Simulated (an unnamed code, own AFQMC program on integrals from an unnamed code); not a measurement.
# ZrS (singlet): quantum Monte Carlo beside coupled cluster at distance Zr1–S2 = 1.951 Å, def2-SVP

Aim: compute ZrS (singlet) with auxiliary-field quantum Monte Carlo on the same integrals as coupled cluster, and set the energies side by side.

Program: unnamed code, Gaussian basis, and an in-house AFQMC program on its integrals; all values are calculated. Level of theory: def2-SVP, frozen cores. These are calculated values, not measurements.

To be run: PBE (unrestricted); r2SCAN (unrestricted); PBE0 (unrestricted); B3LYP (unrestricted); wB97M-V (unrestricted); B2PLYP (unrestricted); CCSD(T) on RHF; CCSDT(Q) on RHF; Phaseless AFQMC, CISD trial on RHF; Phaseless AFQMC, single-determinant trial on RHF; Free-projection AFQMC, CISD trial on RHF; Phaseless AFQMC, single-determinant trial on RHF; UHF; CCSD(T) on UHF; CCSDT(Q) on UHF; Phaseless AFQMC, single-determinant trial on UHF; Free-projection AFQMC, CISD trial on UHF.

11 further runs of the same task are left out: 1 for a known fault of the program, 10 that didn't finish.

## (1) What is computed

The geometry derives from a PBE0/def2-TZVP stationary point (not a proven minimum). One bond is set to the value named and the two fragments are kept rigid. No spin-orbit coupling is included. Elements past krypton take def2 core potentials.

2 atoms, charge 0, spin multiplicity 1.

Atoms are counted from 1 here; the program's logs count them from 0.

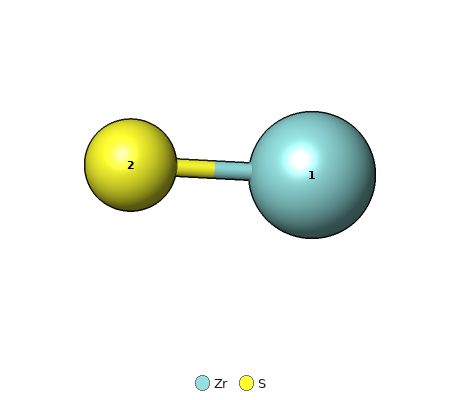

The structure; zirconium light teal, sulfur yellow; atoms are numbered from 1 in the order of the file.

## (2) PBE (unrestricted)

Input file in.yaml:

```yaml
crystal:
  periodic: [false, false, false]
  atoms:
    - {symbol: Zr, position_ang: [0.000000, 0.000000, 0.000000]}
    - {symbol: S, position_ang: [0.000000, 0.000000, 1.951000]}
basis:
  gaussian: {orbitals: def2-SVP}
magnetization: {spin_polarized: true, initial_magnetization: 0}
hamiltonian: {xc: {name: PBE}}
output: {orbitals: {seedname: orbitals}}
```

On the command line:

```sh
$ dft run in.yaml --threads 1 --pin off --events-out ev --progress --plain --max-ram 1382MiB
```

The log of the run:

```text
Functional definition: PBE
  name "PBE"
  cite "Perdew, Burke & Ernzerhof, Phys. Rev. Lett. 77, 3865 (1996) doi:10.1103/PhysRevLett.77.3865"
  parent pbe
  parameter kappa = 0.804
  parameter beta = 0.06672455060314922
  exchange = pbe_x(kappa = kappa, mu = beta*pi^2/3)
  correlation = pbe_c(beta = beta)
483 factors; their error is unknown
mean field evaluation 1: about -12102.8786 eV, gradient 2.2e1 eV
mean field evaluation 2: about -12096.6335 eV, gradient 4.1e1 eV
mean field evaluation 4: about -12105.6631 eV, gradient 5.3e0 eV
mean field evaluation 8: about -12105.8036 eV, gradient 6.9e-2 eV
mean field evaluation 16: about -12105.8037 eV, gradient 1.7e-5 eV
mean field evaluation 32: about -12105.9866 eV, gradient 2.6e-5 eV
mean field evaluation 64: about -12105.0016 eV, gradient 6.8e0 eV
mean field evaluation 96: about -12105.3074 eV, gradient 1.9e-2 eV
mean field evaluation 128: about -12103.8831 eV, gradient 8.8e-1 eV
mean field -12105.98658147 eV, -444.8868011367 hartree, gradient 2.6e-5 eV, S^2 0.671272; 12 other end points of the search recorded, 0 dependent functions left out
reference -12105.98661854 eV, -444.8868024990 hartree; 14, 14 occupied and 35, 35 virtual orbitals, 483 factors
Total energy: -12105.98661854 eV, -444.8868024990 hartree
```

It took 6 s on 1 thread of AMD EPYC 9R45 (Zen 5), shared host.

From the report: ⟨S²⟩ of the determinant 0.671 (pure singlet: 0.00). The determinant is far from a pure spin state, so its energy mixes those of several spin states (harmless only where they are near-degenerate, as at dissociation).

## (3) r2SCAN (unrestricted)

Edit in.yaml of step 2 so:

```diff
@@ -8,3 +8,2 @@
 magnetization: {spin_polarized: true, initial_magnetization: 0}
-hamiltonian: {xc: {name: PBE}}
-output: {orbitals: {seedname: orbitals}}
+hamiltonian: {xc: {name: r2SCAN}}
```

Launched as before.

The log of the run, shortened:

```text
Functional definition: r2SCAN
  name "r2SCAN"
  cite "Furness, Kaplan, Ning, Perdew & Sun, J. Phys. Chem. Lett. 11, 8208 (2020) doi:10.1021/acs.jpclett.0c02405"
  cite "Furness, Kaplan, Ning, Perdew & Sun, J. Phys. Chem. Lett. 11, 9248 (2020) doi:10.1021/acs.jpclett.0c03077"
  parent r2scan
[...]
483 factors; their error is unknown
[...]
mean field -12110.06259349 eV, -445.0365918154 hartree, gradient 8.0e-6 eV, S^2 0.835460; 11 other end points of the search recorded, 0 dependent functions left out
reference -12110.06262308 eV, -445.0365929029 hartree; 14, 14 occupied and 35, 35 virtual orbitals, 483 factors
Total energy: -12110.06262308 eV, -445.0365929029 hartree
```

Run time: 12 s. Hardware: 1 thread of AMD EPYC 9R45 (Zen 5), shared host.

From the report: ⟨S²⟩ of the determinant 0.835 (pure singlet: 0.00). The determinant is far from a pure spin state, so its energy mixes those of several spin states (harmless only where they are near-degenerate, as at dissociation).

## (4) PBE0 (unrestricted)

Edit in.yaml of step 3 so:

```diff
@@ -8,2 +8,3 @@
 magnetization: {spin_polarized: true, initial_magnetization: 0}
-hamiltonian: {xc: {name: r2SCAN}}
+hamiltonian: {xc: {name: PBE0}}
+output: {orbitals: {seedname: orbitals}}
```

Launched as before.

The log of the run, shortened:

```text
Functional definition: PBE0
  name "PBE0"
  cite "Adamo & Barone, J. Chem. Phys. 110, 6158 (1999) doi:10.1063/1.478522"
  cite "Perdew, Burke & Ernzerhof, Phys. Rev. Lett. 77, 3865 (1996) doi:10.1103/PhysRevLett.77.3865"
  parent pbe
[...]
488 factors; integrals over basis functions are off by at most 9.9e-4 eV
[...]
mean field -12106.07808390 eV, -444.8901637890 hartree, gradient 2.7e-5 eV, S^2 0.693071; 6 other end points of the search recorded, 0 dependent functions left out
reference -12106.07811229 eV, -444.8901648321 hartree; 14, 14 occupied and 35, 35 virtual orbitals, 488 factors
Total energy: -12106.07811229 eV, -444.8901648321 hartree
```

Run time: 2.6 s. Hardware: 1 thread of AMD EPYC 9R45 (Zen 5), shared host.

From the report: ⟨S²⟩ of the determinant 0.693 (pure singlet: 0.00). The determinant is far from a pure spin state, so its energy mixes those of several spin states (harmless only where they are near-degenerate, as at dissociation).

## (5) B3LYP (unrestricted)

Edit in.yaml of step 4 so:

```diff
@@ -8,3 +8,2 @@
 magnetization: {spin_polarized: true, initial_magnetization: 0}
-hamiltonian: {xc: {name: PBE0}}
-output: {orbitals: {seedname: orbitals}}
+hamiltonian: {xc: {name: B3LYP}}
```

The command is unchanged.

The log of the run, shortened:

```text
Functional definition: B3LYP
  name "B3LYP"
  cite "Stephens, Devlin, Chabalowski & Frisch, J. Phys. Chem. 98, 11623 (1994) doi:10.1021/j100096a001"
  cite "Becke, Phys. Rev. A 38, 3098 (1988) doi:10.1103/PhysRevA.38.3098"
  cite "Lee, Yang & Parr, Phys. Rev. B 37, 785 (1988) doi:10.1103/PhysRevB.37.785"
  cite "Vosko, Wilk & Nusair, Can. J. Phys. 58, 1200 (1980) doi:10.1139/p80-159"
[...]
488 factors; integrals over basis functions are off by at most 9.9e-4 eV
[...]
mean field -12111.03981590 eV, -445.0725040766 hartree, gradient 9.7e-6 eV, S^2 0.581409; 8 other end points of the search recorded, 0 dependent functions left out
reference -12111.03999840 eV, -445.0725107833 hartree; 14, 14 occupied and 35, 35 virtual orbitals, 488 factors
Total energy: -12111.03999840 eV, -445.0725107833 hartree
```

Wall time 2.6 s (1 thread of AMD EPYC 9R45 (Zen 5), shared host).

From the report: ⟨S²⟩ of the determinant 0.581 (pure singlet: 0.00). The determinant is far from a pure spin state, so its energy mixes those of several spin states (harmless only where they are near-degenerate, as at dissociation).

## (6) wB97M-V (unrestricted)

Edit in.yaml of step 5 so:

```diff
@@ -8,2 +8,3 @@
 magnetization: {spin_polarized: true, initial_magnetization: 0}
-hamiltonian: {xc: {name: B3LYP}}
+hamiltonian: {xc: {name: wB97M-V}}
+output: {orbitals: {seedname: orbitals}}
```

Same command.

The log of the run, shortened:

```text
Functional definition: wB97M-V
  name "wB97M-V"
  cite "Mardirossian & Head-Gordon, J. Chem. Phys. 144, 214110 (2016) doi:10.1063/1.4952647"
  cite "Becke, J. Chem. Phys. 107, 8554 (1997) doi:10.1063/1.475007"
  cite "Vydrov & Van Voorhis, J. Chem. Phys. 133, 244103 (2010) doi:10.1063/1.3521275"
  # Of w^i u^j: cxij and so on, Table III.
[...]
  gx(w, u) = 1 - cx + cx01*u + cx10*w
  gss(w, u) = css00 + css04*u^4 + css10*w + css20*w^2 + css43*w^4*u^3
  gos(w, u) = cos00 + cos10*w + (cos20 + cos21*u)*w^2 + (cos60 + cos61*u)*w^6
[...]
      + integral(e_c_pw_mod_opposite_spin*gos(b97_w_opposite, b97_u_opposite)) + vv10(b, c)
488 factors; integrals over basis functions are off by at most 9.9e-4 eV
139 factors; integrals over basis functions are off by at most 6.7e-5 eV
[...]
mean field -12107.28873495 eV, -444.9346543943 hartree, gradient 2.4e-5 eV, S^2 0.315803; 6 other end points of the search recorded, 0 dependent functions left out
reference -12107.28877750 eV, -444.9346559582 hartree; 14, 14 occupied and 35, 35 virtual orbitals, 488 factors
Total energy: -12107.28877750 eV, -444.9346559582 hartree
```

Run time: 12 s. Hardware: 1 thread of AMD EPYC 9R45 (Zen 5), shared host; peak memory 0.29 GiB.

From the report: ⟨S²⟩ of the determinant 0.316 (pure singlet: 0.00).

## (7) B2PLYP (unrestricted)

Edit in.yaml of step 6 so:

```diff
@@ -8,3 +8,3 @@
 magnetization: {spin_polarized: true, initial_magnetization: 0}
-hamiltonian: {xc: {name: wB97M-V}}
-output: {orbitals: {seedname: orbitals}}
+hamiltonian: {xc: {name: B2PLYP}}
+correlation: {electrons: outside_noble_gas}
```

The command is unchanged.

The log of the run, shortened:

```text
Functional definition: B2PLYP
  name "B2PLYP"
  cite "Grimme, J. Chem. Phys. 124, 034108 (2006) doi:10.1063/1.2148954"
  cite "Becke, Phys. Rev. A 38, 3098 (1988) doi:10.1103/PhysRevA.38.3098"
  cite "Lee, Yang & Parr, Phys. Rev. B 37, 785 (1988) doi:10.1103/PhysRevB.37.785"
[...]
488 factors; integrals over basis functions are off by at most 9.9e-4 eV
[...]
mean field -12099.94684489 eV, -444.6648449113 hartree, gradient 1.8e-6 eV, S^2 0.646044; 10 other end points of the search recorded, 0 dependent functions left out
9 core orbitals not correlated: weight in the atoms' cores, before any rotation towards them, 0.983 or more for the frozen orbitals, at most 0.012 for the correlated occupied ones
reference -12099.94695984 eV, -444.6648491355 hartree; 5, 5 occupied and 35, 35 virtual orbitals, 488 factors
second order -7.49289930 eV of doubles, -0.00000000 eV of singles
Total energy: -12101.97004265 eV, -444.7391960575 hartree
```

It took 4.1 s on 1 thread of AMD EPYC 9R45 (Zen 5), shared host.

From the report: ⟨S²⟩ of the determinant 0.646 (pure singlet: 0.00). The determinant is far from a pure spin state, so its energy mixes those of several spin states (harmless only where they are near-degenerate, as at dissociation).

## (8) CCSD(T) on RHF

Input file in.yaml:

```yaml
crystal:
  periodic: [false, false, false]
  atoms:
    - {symbol: Zr, position_ang: [0.000000, 0.000000, 0.000000]}
    - {symbol: S, position_ang: [0.000000, 0.000000, 1.951000]}
basis:
  gaussian: {orbitals: def2-SVP}
magnetization: {spin_polarized: false}
correlation: {method: ccsd_t, electrons: outside_noble_gas, hamiltonian_folder: ham}
```

The command is unchanged.

The log of the run, shortened:

```text
Functional definition: HF
  name "HF"
  cite "Fock, Z. Phys. 61, 126 (1930) doi:10.1007/BF01340294"
  parent pbe
[...]
488 factors; integrals over basis functions are off by at most 9.9e-4 eV
[...]
mean field -12077.94041406 eV, -443.8561234946 hartree, gradient 1.7e-6 eV, S^2 0.000000; 1 other end points of the search recorded, 0 dependent functions left out; unrestricted orbitals would lower it
determinant -12077.94041406 eV, -443.8561234946 hartree, with singles and doubles -12084.14822057 eV, -444.0842561762 hartree
determinant -12076.00229117 eV, -443.7848987921 hartree, with singles and doubles -12081.77958758 eV, -443.9972105193 hartree
9 core orbitals not correlated: weight in the atoms' cores, before any rotation towards them, 0.980 or more for the frozen orbitals, at most 0.015 for the correlated occupied ones
reference -12077.94041406 eV, -443.8561234946 hartree; 5, 5 occupied and 35, 35 virtual orbitals, 488 factors
second order -5.91165755 eV of doubles, -0.00000000 eV of singles
cycle   1  -6.20954865 eV  change   -1.7e-3 eV  update   3.0e-3
[...]
cycle   9  -6.21216386 eV  change    4.6e-6 eV  update   3.8e-6
perturbative correction -0.40284055 eV, -0.0148041172 hartree
Total energy: -12084.55541846 eV, -444.0992204227 hartree
```

It took 0.6 s on 1 thread of AMD EPYC 9R45 (Zen 5), shared host.

From the report: correlation -6.6150 eV; T1 0.029; largest double amplitude 0.12.

This run also writes the integrals to the folder ham.

## (9) CCSDT(Q) on RHF

Edit in.yaml of step 8 so:

```diff
@@ -8,2 +8,2 @@
 magnetization: {spin_polarized: false}
-correlation: {method: ccsd_t, electrons: outside_noble_gas, hamiltonian_folder: ham}
+correlation: {method: ccsdt_q, electrons: outside_noble_gas}
```

The command is unchanged.

The log of the run, shortened:

```text
Functional definition: HF
  name "HF"
  cite "Fock, Z. Phys. 61, 126 (1930) doi:10.1007/BF01340294"
  parent pbe
[...]
828 factors; integrals over basis functions are off by at most 2.0e-7 eV
[...]
mean field -12077.94046469 eV, -443.8561253553 hartree, gradient 6.1e-6 eV, S^2 0.000000; 1 other end points of the search recorded, 0 dependent functions left out; unrestricted orbitals would lower it
determinant -12077.94046469 eV, -443.8561253553 hartree, with singles and doubles -12084.14826642 eV, -444.0842578611 hartree
determinant -12076.00236026 eV, -443.7849013311 hartree, with singles and doubles -12081.77957880 eV, -443.9972101965 hartree
9 core orbitals not correlated: weight in the atoms' cores, before any rotation towards them, 0.980 or more for the frozen orbitals, at most 0.015 for the correlated occupied ones
reference -12077.94046469 eV, -443.8561253553 hartree; 5, 5 occupied and 35, 35 virtual orbitals, 828 factors
second order -5.91166421 eV of doubles, -0.00000000 eV of singles
cycle   1  -5.82287089 eV  change    8.9e-2 eV  update   1.5e-1
[...]
cycle  19  -6.63567947 eV  change   -5.5e-7 eV  update   7.9e-7
perturbative correction -0.01649925 eV, -0.0006063362 hartree
Total energy: -12084.59264341 eV, -444.1005884143 hartree
```

Wall time 3.6 s (1 thread of AMD EPYC 9R45 (Zen 5), shared host).

From the report: correlation -6.6522 eV; T1 0.029; largest double amplitude 0.16.

## (10) Phaseless AFQMC, CISD trial on RHF

It reads the integrals that the CCSD(T) run on this determinant wrote.

On the command line:

```sh
$ afqmc ham --method phaseless --trial cisd --walkers 60 --populations 1 --least-time 40 --time-step 0.005 --steps-per-block 50 --equilibration-blocks 40 --max-blocks 300 --target-error 0.00038 --factor-cut 1e-05 --seed 7850 --release-times 0.24,0.6,1.2,2,3,4.2 --release-step 0.04 --release-every 4 --taylor-order 6
```

The log of the run:

```text
orbitals 40  electrons 5 5  factors 335 of 488
reference energy -443.85612349 Eh
CCSD correlation -0.22829274 Eh in 15 cycles, weight of the determinant in the CISD state 0.8309
energy of the start -444.084416 Eh
 block  time / (1/Eh)  mean weight  energy / Eh
     1     0.250  1.0005  -444.081165
     2     0.500  1.0003  -444.083439
     3     0.750  0.9995  -444.087635
     4     1.000  0.9993  -444.090000
     5     1.250  1.0004  -444.091163
     6     1.500  1.0017  -444.092155
     7     1.750  1.0005  -444.091140
     8     2.000  0.9995  -444.096794
     9     2.250  1.0004  -444.101833
    10     2.500  1.0004  -444.100142
    17     4.250  0.9991  -444.092433
    25     6.250  1.0010  -444.094522
    33     8.250  0.9983  -444.116648
    41    10.250  1.0002  -444.107939
    49    12.250  0.9991  -444.099104
    57    14.250  1.0001  -444.100105
    65    16.250  0.9975  -444.107046
    73    18.250  0.9855  -444.095983
    81    20.250  1.0026  -444.089610
    89    22.250  1.0011  -444.101024
    97    24.250  0.9989  -444.109637
   105    26.250  0.9989  -444.097818
   113    28.250  0.9991  -444.109296
   121    30.250  1.0007  -444.092636
   129    32.250  1.0010  -444.108436
   137    34.250  1.0004  -444.114035
   145    36.250  0.9989  -444.097165
   153    38.250  0.9991  -444.090248
   161    40.250  1.0008  -444.102327
   169    42.250  0.9999  -444.100322
   177    44.250  0.9980  -444.106578
   185    46.250  1.0002  -444.095795
   193    48.250  1.0010  -444.096087
   201    50.250  0.9994  -444.095700
   209    52.250  0.9988  -444.093668
   217    54.250  1.0009  -444.095957
   225    56.250  1.0027  -444.108878
   233    58.250  0.9995  -444.100514
   241    60.250  0.9997  -444.120134
   249    62.250  0.9985  -444.104925
   257    64.250  0.9978  -444.092930
   265    66.250  0.9975  -444.121544
   273    68.250  1.0012  -444.102410
   281    70.250  0.9832  -444.122098
   289    72.250  0.9994  -444.096521
   297    74.250  0.9996  -444.093752
   305    76.250  0.9964  -444.114973
   313    78.250  1.0016  -444.090267
   321    80.250  0.9999  -444.096092
   329    82.250  0.9984  -444.096748
   337    84.250  0.9993  -444.102028
blocks merged  error / Eh  count
     1  0.000554  300
     2  0.000722  150
     4  0.000906  75
     8  0.000975  37
    16  0.000936  18
    32  0.000931  9
released: time / (1/Eh)  energy / Eh  error  mean overlap
  0.24  -444.101347  0.000981  1.0043
  0.60  -444.100338  0.001007  1.0151
  1.20  -444.101214  0.000998  0.9865
  2.00  -444.101069  0.001229  0.9583
  3.00  -444.101796  0.001849  0.9315
  4.20  -444.103704  0.003891  0.9294
energy -444.101341 +/- 0.000975 Eh
```

Energy -12084.6131 ± 0.0265 eV. Caveats: constraint bias not in the error; error above the target.

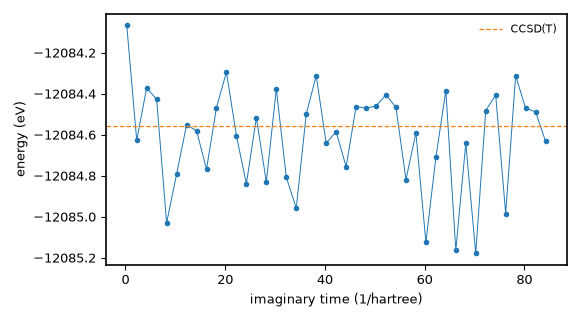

Block energies along the walk.

## (11) Phaseless AFQMC, single-determinant trial on RHF

It reads the integrals that the CCSD(T) run on this determinant wrote.

On the command line:

```sh
$ afqmc ham --method phaseless --trial hf --walkers 120 --populations 1 --least-time 40 --time-step 0.005 --steps-per-block 20 --equilibration-blocks 160 --max-blocks 600 --target-error 0.00114 --factor-cut 1e-05 --seed 3549 --taylor-order 6
```

The log of the run:

```text
orbitals 40  electrons 5 5  factors 335 of 488
reference energy -443.85612349 Eh
CCSD correlation -0.22829274 Eh in 15 cycles, weight of the determinant in the CISD state 0.8309
energy of the start -443.856123 Eh
 block  time / (1/Eh)  mean weight  energy / Eh
     1     0.100  1.0019  -443.894703
     2     0.200  0.9996  -443.923706
     3     0.300  1.0021  -443.953800
     4     0.400  1.0021  -443.972299
     5     0.500  1.0002  -443.988959
     6     0.600  1.0016  -444.007754
     7     0.700  0.9999  -444.006564
     8     0.800  0.9996  -444.027775
     9     0.900  0.9996  -444.028929
    10     1.000  0.9999  -444.029198
    20     2.000  1.0009  -444.072904
    39     3.900  0.9992  -444.105204
    58     5.800  0.9973  -444.083620
    77     7.700  1.0001  -444.080460
    96     9.600  1.0005  -444.131293
   115    11.500  1.0009  -444.153575
   134    13.400  1.0011  -444.114265
   153    15.300  1.0004  -444.128718
   172    17.200  1.0006  -444.140972
   191    19.100  1.0002  -444.108324
   210    21.000  0.9995  -444.085994
   229    22.900  1.0004  -444.082619
   248    24.800  0.9998  -444.080347
   267    26.700  1.0000  -444.081327
   286    28.600  1.0007  -444.100243
   305    30.500  1.0006  -444.070588
   324    32.400  1.0003  -444.092307
   343    34.300  0.9995  -444.113605
   362    36.200  0.9984  -444.112697
   381    38.100  0.9991  -444.094659
   400    40.000  1.0012  -444.085817
   419    41.900  0.9993  -444.068857
   438    43.800  1.0007  -444.098488
   457    45.700  1.0024  -444.095241
   476    47.600  0.9996  -444.067753
   495    49.500  0.9981  -444.079068
   514    51.400  0.9998  -444.082213
   533    53.300  0.9994  -444.096854
   552    55.200  0.9999  -444.082346
   571    57.100  0.9990  -444.079821
   590    59.000  0.9991  -444.113809
   609    60.900  1.0026  -444.146819
   628    62.800  0.9994  -444.112590
   647    64.700  1.0002  -444.098661
   666    66.600  0.9985  -444.113425
   685    68.500  0.9992  -444.066825
   704    70.400  0.9988  -444.091724
   723    72.300  1.0013  -444.134099
   742    74.200  0.9998  -444.094236
blocks merged  error / Eh  count
     1  0.000852  600
     2  0.001087  300
     4  0.001386  150
     8  0.001676  75
    16  0.001842  37
    32  0.001671  18
    64  0.001665  9
energy -444.097125 +/- 0.001842 Eh
```

Energy -12084.4984 ± 0.0501 eV. Caveats: constraint bias not in the error; error above the target.

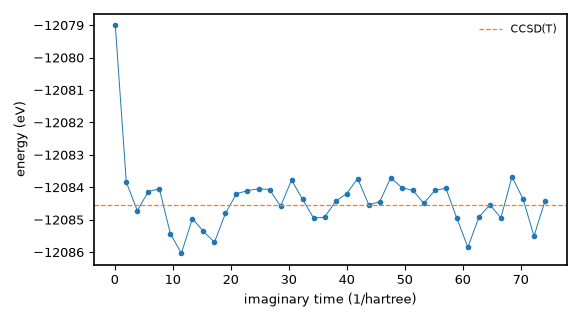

Block energies along the walk.

## (12) Free-projection AFQMC, CISD trial on RHF

It reads the integrals that the CCSD(T) run on this determinant wrote.

On the command line:

```sh
$ afqmc ham --method free --trial cisd --walkers 60 --time-step 0.03 --max-blocks 80 --target-error 0.00038 --factor-cut 1e-05 --seed 256 --times 0,0.21,0.42,0.81,1.2,1.8,2.4,3 --taylor-order 8
```

The log of the run:

```text
orbitals 40  electrons 5 5  factors 335 of 488
reference energy -443.85612349 Eh
CCSD correlation -0.22829274 Eh in 15 cycles, weight of the determinant in the CISD state 0.8309
repeat  energy at the last time / Eh  error
    10  -444.101566  0.003185
    20  -444.099388  0.002248
    30  -444.099725  0.001607
    40  -444.099791  0.001341
    50  -444.100028  0.001187
    60  -444.100009  0.001044
    70  -444.100377  0.001043
    80  -444.100759  0.000979
time / (1/Eh)  energy / Eh  error  mean overlap
  0.00  -444.083991  0.000474  1.2019
  0.21  -444.089147  0.000478  1.2079
  0.42  -444.093020  0.000475  1.2054
  0.81  -444.095536  0.000494  1.2232
  1.20  -444.097440  0.000562  1.2174
  1.80  -444.099284  0.000615  1.2197
  2.40  -444.100348  0.000822  1.2085
  3.00  -444.100759  0.000979  1.2100
energy -444.100759 +/- 0.000979 Eh
```

Energy -12084.5973 ± 0.0266 eV. Caveats: remainder of the start not in the error; error above the target.

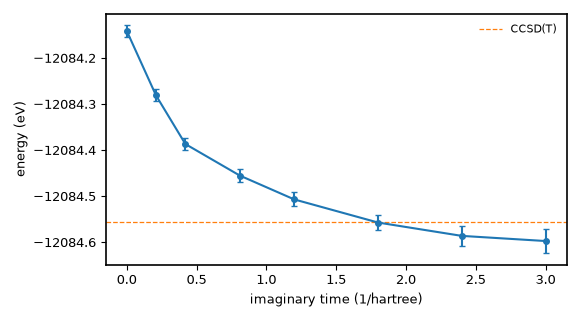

Energy against projection time, with error bars.

[end of part 1 of 2]
